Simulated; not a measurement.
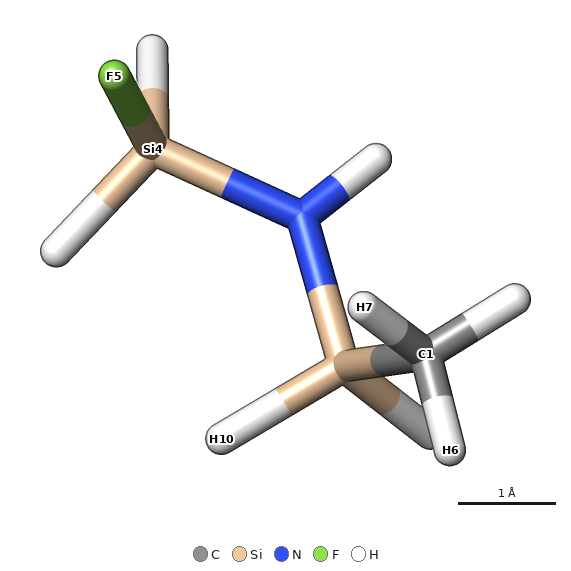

**Figure 1.** The structure as given in the input (stick view, seen at a tilt; atoms are numbered from 1 in the order of the input).

# Single-point calculation of CH₈FNSi₂ (charge +1)

- system: CH₈FNSi₂, charge +1, multiplicity 2
- method: UKS wB97M-V/cc-pVTZ-DK

Some settings of this run were made unusual or wrong on purpose. The geometry comes from this level: PBE0-D4/def2-TZVP.

The input:
```yaml
crystal:
  periodic: [false, false, false]
  atoms:
    - {symbol: C, position_ang: [-0.468814, -0.072976, 2.087036]}
    - {symbol: Si, position_ang: [0.178081, 0.872145, 0.616750]}
    - {symbol: N, position_ang: [-0.408189, 0.251678, -0.897153]}
    - {symbol: Si, position_ang: [0.435229, -0.671669, -2.054280]}
    - {symbol: F, position_ang: [0.418196, -2.240155, -1.720944]}
    - {symbol: H, position_ang: [-0.073030, 0.344800, 3.016832]}
    - {symbol: H, position_ang: [-0.177588, -1.124346, 2.030475]}
    - {symbol: H, position_ang: [-1.559760, -0.024621, 2.137074]}
    - {symbol: H, position_ang: [-0.215090, 2.302678, 0.747290]}
    - {symbol: H, position_ang: [1.659240, 0.772835, 0.542328]}
    - {symbol: H, position_ang: [-1.401052, 0.351136, -1.060605]}
    - {symbol: H, position_ang: [-0.223628, -0.529457, -3.372902]}
    - {symbol: H, position_ang: [1.856907, -0.266650, -2.057103]}
basis:
  gaussian: {orbitals: cc-pVTZ-DK, final_grid: {core_spheres: 1, valence_spheres: 1, degree: 5}}
total_charge: 1
magnetization: {spin_polarized: true, initial_magnetization: 1}
hamiltonian: {xc: {name: wB97M-V}}
scf: {lower_state_search: off}
```

Hardware: 4 threads of INTEL XEON PLATINUM @ 2.30GHz, 23 GiB of memory available, shared host.

Launch command:
```bash
dft run in.yaml --threads 4 --pin off --events-out ev --progress --plain --max-ram 10444MiB
```

The program's output:
```
Functional definition: wB97M-V
  name "wB97M-V"
  cite "Mardirossian & Head-Gordon, J. Chem. Phys. 144, 214110 (2016) doi:10.1063/1.4952647"
  cite "Becke, J. Chem. Phys. 107, 8554 (1997) doi:10.1063/1.475007"
  cite "Vydrov & Van Voorhis, J. Chem. Phys. 133, 244103 (2010) doi:10.1063/1.3521275"
  # Of w^i u^j: cxij and so on, Table III.
  parameter omega = 0.3/bohr
  parameter cx = 0.15
  parameter cx01 = 1.007
  parameter cx10 = 0.259
  parameter css00 = 0.443
  parameter css04 = -1.437
  parameter css10 = -4.535
  parameter css20 = -3.390
  parameter css43 = 4.278
  parameter cos00 = 1.000
  parameter cos10 = 1.358
  parameter cos20 = 2.924
  parameter cos21 = -8.812
  parameter cos60 = -1.390
  parameter cos61 = 9.142
  parameter b = 6.0
  parameter c = 0.01
  gx(w, u) = 1 - cx + cx01*u + cx10*w
  gss(w, u) = css00 + css04*u^4 + css10*w + css20*w^2 + css43*w^4*u^3
  gos(w, u) = cos00 + cos10*w + (cos20 + cos21*u)*w^2 + (cos60 + cos61*u)*w^6
  exchange = spin_sum(e_x_unif_sr(omega)*gx(b97_w, b97_u_x)) + cx*exact_x_sr(omega) + exact_x_lr(omega)
  correlation = spin_sum(e_c_pw_mod_same_spin*gss(b97_w, b97_u_same))
      + integral(e_c_pw_mod_opposite_spin*gos(b97_w_opposite, b97_u_opposite)) + vv10(b, c)
these checks for a lower state are left out or cut short: stability, starts, cluster_reference, orbital_swaps, neighbouring_geometries, increment
1539 factors; their error is unknown
365 factors; integrals over basis functions are off by at most 1.0e-5 eV
mean field evaluation 1: about -21143.1946 eV, gradient 6.3e1 eV
mean field evaluation 2: about -21137.4845 eV, gradient 7.4e1 eV
mean field evaluation 4: about -21158.1629 eV, gradient 5.1e0 eV
mean field evaluation 8: about -21158.6445 eV, gradient 7.3e-1 eV
mean field evaluation 16: about -21128.2167 eV, gradient 3.8e-1 eV
mean field -21128.22649616 eV, -776.4480025078 hartree, gradient 4.6e-6 eV, S^2 0.757182; 0 other end points of the search recorded, 0 dependent functions left out
reference -21128.22681281 eV, -776.4480141443 hartree; 29, 28 occupied and 241, 242 virtual orbitals, 1539 factors
Total energy: -21128.22681281 eV, -776.4480141443 hartree
Relativity: scalar
Checks for a lower state left out: stability, starts, cluster_reference, orbital_swaps, neighbouring_geometries, increment
```

Outcome:

- outcome: converged
- total energy: −21128.2268 eV
- ⟨S²⟩: 0.757
- wall time: 11 s (CPU time 39 s)
- peak memory: 1.1 GiB

What went wrong:

A setting was made wrong on purpose: grid. The program still converged; that alone doesn't make its numbers results for the intended system.

Hardware used: 4 threads of Intel Xeon Platinum 8581C. The machine was shared with other jobs. The program was a development build.
